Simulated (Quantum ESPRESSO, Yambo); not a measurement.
# A GW chain in Yambo: AgBr (Bromargyrite), part 3 of 3

Aim: the G0W0 gap of AgBr (Bromargyrite) on PBE, step by step.

Quantum ESPRESSO 7.5 and Yambo 5.3.0; PBE and many-body steps on it, plane waves. Known limits of the many-body steps: not at the basis limit; d shell near the gap, gap tends to lie low; no spin-orbit coupling; coarse k mesh.

So far. Step 3 (Bands along the symmetry lines): The gap is 0.676 eV, as in the run before at this level. Step 4 (Empty states on the mesh, 4×4×4 mesh, 127 bands): On this mesh the gap is 0.676 eV.

**6. Screening and self-energy, 4×4×4 mesh, 127 bands, screening to 197.3 eV**

G0W0 replaces the xc potential by the self-energy, built once from these orbitals. Only a window of levels is corrected, while the sums run over the empty bands that the input names.

This step: G0W0 on PBE, plane waves, norm-conserving pseudopotentials.

Input file gw1.in:

```
HF_and_locXC
gw0
dyson
ppa
em1d
rim_cut
RandQpts= 1000000
RandGvec= 1 RL
EXXRLvcs= 76 Ry
VXCRLvcs= 304 Ry
Chimod= "HARTREE"
% BndsRnXp
 1 | 127 |
%
NGsBlkXp= 14.5 Ry
% LongDrXp
 1 | 1 | 1 |
%
% GbndRnge
 1 | 127 |
%
DysSolver= "n"
ExtendOut
PPAPntXp= 27.21138 eV
% QPkrange
 3 | 3 | 17 | 20 |
 1 | 1 | 17 | 20 |
%
```

The run is started by

```console
OMP_NUM_THREADS=1 mpirun -n 4 yambo -F gw1.in -J gw1 -C gw1 > gw1.log
```

The log of the run:

```text
 Yambo, version 5.3.0

 [02] CORE Variables Setup
 =========================

  [... cell, symmetries and grids as in the set-up ...]

  [02.05] Energies & Occupations
  ==============================

  [X] === General ===
  [X] Electronic Temperature                        :  0.000000  0.000000 [eV K]
  [X] Bosonic    Temperature                        :  0.000000  0.000000 [eV K]
  [X] Finite Temperature mode                       : no
  [X] El. density                                   :  0.74786E+24 [cm-3]
  [X] Fermi Level                                   :  9.392987 [eV]

  [X] === Gaps and Widths ===
  [X] Conduction Band Min                           :  0.676466 [eV]
  [X] Valence Band Max                              :  0.000000 [eV]
  [X] Filled Bands                                  :  18
  [X] Empty Bands                                   :   19  127
  [X] Direct Gap                                    :  2.544364 [eV]
  [X] Direct Gap localized at k                     :  1
  [X] Indirect Gap                                  :  0.676466 [eV]
  [X] Indirect Gap between kpts                     :  3  1
  [X] Last valence band width                       :  2.238986 [eV]
  [X] 1st conduction band width                     :  4.251732 [eV]

 [03] Transferred momenta grid and indexing
 ==========================================

 IBZ Q-points                                      :   8
 BZ  Q-points                                      :   64

 K/Q-points units:
 rlu = crystal or reduced units; cc = cartesian coordinates; iku = interal k-units

 Q [1]          [rlu]:  0.000000  0.000000  0.000000
 Q [2]          [rlu]:  0.87369E-17  0.87369E-17  0.25000
 Q [3]          [rlu]: -0.17474E-16 -0.17474E-16 -0.50000
 Q [4]          [rlu]: -0.27823E-16  0.25000      0.25000
 Q [5]          [rlu]: -0.58773E-17  0.25000      0.50000
 Q [6]          [rlu]: -0.17474E-16  0.25000     -0.25000
 Q [7]          [rlu]:  0.55646E-16 -0.50000     -0.50000
 Q [8]          [rlu]:  0.250000 -0.500000 -0.250000

 [04] Coloumb potential Random Integration (RIM)
 ===============================================

  [04.01] RIM initialization
  ==========================

  * Diagonal components only detected *

  8 x (sBL volume)        :  0.095449 [a.u.]
  sBZ random points       :  1000000
  Points outside the sBZ  :   7987327
  RL volume               :  0.763589 [a.u.]
  Integrated volume       :  0.764801 [a.u.]

  [04.02] RIM integrals
  =====================

  Gamma point sphere radius             :  0.082897 [a.u.]
  Points outside the sphere             :   799513
  [Int_sBZ(q=0) 1/q^2]*(Vol_sBZ)^(-1/3) =:  7.764325
                                 should be <:  7.795600

  Summary of Coulomb integrals for non-metallic bands |Q|[au] RIM/Bare

  Q [1] 0.100000E-4 0.995988 * Q [2] 0.249326 1.066027
  Q [4] 0.287897 1.065367 * Q [6] 0.407147 1.027704
  Q [5] 0.477423 1.020621 * Q [3] 0.498652 1.018189
  Q [7] 0.575793 1.014680 * Q [8] 0.643756 1.011664

 [05] Dipoles
 ============

  [05.01] Setup: observables and procedures
  =========================================

 [06] Dynamic Dielectric Matrix (PPA)
 ====================================

 [WR./gw1//ndb.pp]---------------------------------------------------------------
  Brillouin Zone Q/K grids (IBZ/BZ)                :    8   64    8   64
  RL vectors                                       :   4477 [WF]
  Coulomb cutoff potential                         : none
  Electronic Temperature                           :  0.000000 [K]
  Bosonic    Temperature                           :  0.000000 [K]
  PPA    diel. fun.  energies                      : Perdew, Burke & Ernzerhof(X)+Perdew, Burke & Ernzerhof(C)
  wavefunctions                                    : Perdew, Burke & Ernzerhof(X)+Perdew, Burke & Ernzerhof(C)
  Global Gauge                                     : length
  X matrix size                                    :  307
  X band range                                     :    1  127
  X e/h energy range                               : -1.000000 -1.000000 [eV]
  X Time ordering                                  : R
  X Hxc Kernel                                     : HARTREE
  X Drude frequency                                :  0.000000  0.000000
  X poles                                          :  100.0000 [o/o]
  RL vectors in the sum                            :   4477
  [r,Vnl] included                                 : yes
  Field direction                                  :  0.577350E-5  0.577350E-5  0.577350E-5
  BZ energy Double Grid                            : no
  BZ energy DbGd points                            : 0
  BZ Q point size factor                           : -1.000000
  X Optical Averaged directions                    : none

 [07] Local Exchange-Correlation + Non-Local Fock
 ================================================

 [VXC] Plane waves :  29123
 [EXS] Plane waves :   3719

 QP @ state[ 1 ] K range:  1  1
 QP @ state[ 1 ] b range:  17  20
 QP @ state[ 2 ] K range:  3  3
 QP @ state[ 2 ] b range:  17  20

 [xc] Functional : Perdew, Burke & Ernzerhof(X)+Perdew, Burke & Ernzerhof(C)
 [xc] LIBXC used to calculate xc functional
  PP Number of Atomic Species                      :  2
  NLCC RL compoments                               :  29123
  PP Number of Atomic Species                      :  2
  NLCC RL compoments                               :  29123

 [xc] E_xc :  -26.50061 [Ha]
      E_xc :  -53.00121 [Ry]

  Local XC kind (lXC) : Perdew, Burke & Ernzerhof(X)+Perdew, Burke & Ernzerhof(C)
  Non-Local XC kind (nlXC) : Hartree-Fock

  Corrections @ K [1] :  [eV]
 <17|nlXC|17> = -19.81461 -0.54287E-17 <17|lXC|17> = -14.89958 -0.18882E-15
 <18|nlXC|18> = -19.81457  0.13503E-17 <18|lXC|18> = -14.89959  0.000000
 <19|nlXC|19> = -7.855292 -0.16443E-17 <19|lXC|19> = -11.58100  0.000000
 <20|nlXC|20> = -6.470909 -0.14226E-17 <20|lXC|20> = -11.58768  0.000000

  Corrections @ K [3] :  [eV]
 <17|nlXC|17> = -26.08887 -0.98897E-17 <17|lXC|17> = -20.90963  0.000000
 <18|nlXC|18> = -26.08886  0.21020E-17 <18|lXC|18> = -20.90963  0.000000
 <19|nlXC|19> = -5.381686  0.20594E-17 <19|lXC|19> = -9.309766 -0.18882E-15
 <20|nlXC|20> = -9.470412  0.25197E-17 <20|lXC|20> = -14.51292  0.11801E-15

 [08] Dyson equation: Newton solver
 ==================================

  [08.01] G0W0 (W PPA)
  ====================

  [  GW  ] Bands range     :    1  127
  [GW/PPA] G damping       :  0.100000 [eV]

  QP @ state[ 1 ] K range:  1  1
  QP @ state[ 1 ] b range:  17  20
  QP @ state[ 2 ] K range:  3  3
  QP @ state[ 2 ] b range:  17  20

   Sc/G bands                                       :    1  127
   Sc/G damping                                     :  0.100000 ev
   Sc bands terminator                              : no
   Sx RL components                                 :   3719

   QP @ state[ 1 ] K range                          :  1  1
   QP @ state[ 1 ] b range                          :  17  20
   QP @ state[ 2 ] K range                          :  3  3
   QP @ state[ 2 ] b range                          :  17  20
   GF energies kind                                 : Perdew, Burke & Ernzerhof(X)+Perdew, Burke & Ernzerhof(C)
   GF WF`s kind                                     : Perdew, Burke & Ernzerhof(X)+Perdew, Burke & Ernzerhof(C)
   Xs energies kind                                 : Perdew, Burke & Ernzerhof(X)+Perdew, Burke & Ernzerhof(C)
   Xs WF`s kind                                     : Perdew, Burke & Ernzerhof(X)+Perdew, Burke & Ernzerhof(C)

 [11] Game Over & Game summary
```

This step gave:

```
G0W0 gap on the points computed              : 2.041 eV
starting gap on the mesh                     : 0.6765 eV
k of the valence top                         : 0, 0, -0.5
k of the conduction bottom                   : 0, 0, 0
least direct G0W0 gap on the computed points : 4.431 eV
Z at the valence top                         : 0.8021
Z at the conduction bottom                   : 0.8283
```

The gap on the mesh goes from 0.68 eV to 2.04 eV, a correction of +1.36 eV.

Limits: finite bands, cutoff and mesh; d shell near the gap, gap tends to lie low; no spin-orbit coupling; coarse k mesh. v1 is the top filled band, c1 the lowest empty one. The levels before and after the correction (eV, zero at the valence-band top of each column):

|  | conduction bottom | valence top |
| --- | --- | --- |
| Kohn-Sham | 0.68 | 0.00 |
| G0W0 | 2.04 | 0.00 |

|  | level | energy (eV) |
| --- | --- | --- |
| Kohn-Sham | Γ v2-v1 | -1.868 |
| Kohn-Sham | Γ c1 | 0.676 |
| Kohn-Sham | Γ c2 | 9.933 |
| Kohn-Sham | (0 0 -0.5) v2-v1 | 0.000 |
| Kohn-Sham | (0 0 -0.5) c1 | 3.790 |
| Kohn-Sham | (0 0 -0.5) c2 | 6.489 |
| G0W0 | Γ v2-v1 | -2.391 |
| G0W0 | Γ c1 | 2.041 |
| G0W0 | Γ c2 | 11.863 |
| G0W0 | (0 0 -0.5) v2-v1 | 0.000 |
| G0W0 | (0 0 -0.5) c1 | 5.138 |
| G0W0 | (0 0 -0.5) c2 | 7.974 |

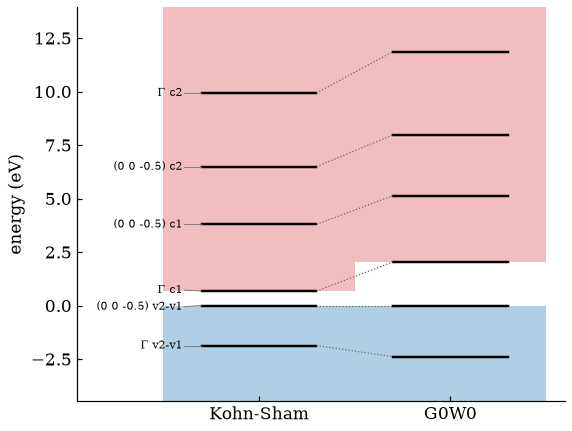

Levels before and after the correction. Shaded: valence and conduction bands.

**7. Where the time went**

Times are wall times on the hardware named with each run, good to a factor of about two.

| step | time | memory (GiB) |
| --- | --- | --- |
| ground state | 12 s | 0.3 |
| bands along the symmetry lines | 8.8 s | 0.26 |
| empty states on the mesh | 11 s | 0.39 |

**8. What came out**

```
PBE gap              : 0.68 eV, indirect
G0W0 gap on the mesh : 2.04 eV
GW settings          : 4×4×4 mesh, 127 bands, screening to 197.3 eV, Godby-Needs plasmon pole
known limits         : not at the basis limit; d shell near the gap, gap tends to lie low; no spin-orbit coupling; coarse k mesh
```

What this shows: G0W0 moves the gap on the mesh from 0.68 eV to 2.04 eV (+1.36 eV), with Z of 0.80 and 0.83 at the edges. Only 2 of the mesh's irreducible points were corrected, so a valley elsewhere could overtake. The dearest step here is «screening and self-energy». Bands and cutoff are finite, so the gap is not at the basis limit. The miss can reach some tenths of an eV and take either sign; the mesh is an error of its own. In the G0W0 run levels were corrected at 2 k points alone, so a gap called «on the mesh» is the least over those, and an edge elsewhere would be missed. The 4×4×4 mesh is coarse for this cell, which bears on the long-range parts of exchange and screening. A d shell, filled or nearly so, lies near the gap. One-shot GW converges very slowly in bands there, not always from below, and on a semilocal start the gap tends to come out low; starts rich in exact exchange can overshoot instead. The many-body steps are scalar-relativistic: spin-orbit coupling is not in them.

[Paths, hosts, dates, memory and timing lines, banners, echoed tables and standing remarks are left out of the program output.]

[Logs are printed without paths, hosts, clocks, repeated set-up lines and the standing remarks that a program may print on its own settings, such as how far it seeks lower states.]

[Runs of the session that timed out or met a known fault of the program may be left out.]

[Hosts, paths, dates, database ids (printed as entryN), source tags and the programs' standing remarks are cut or masked in the printed files.]
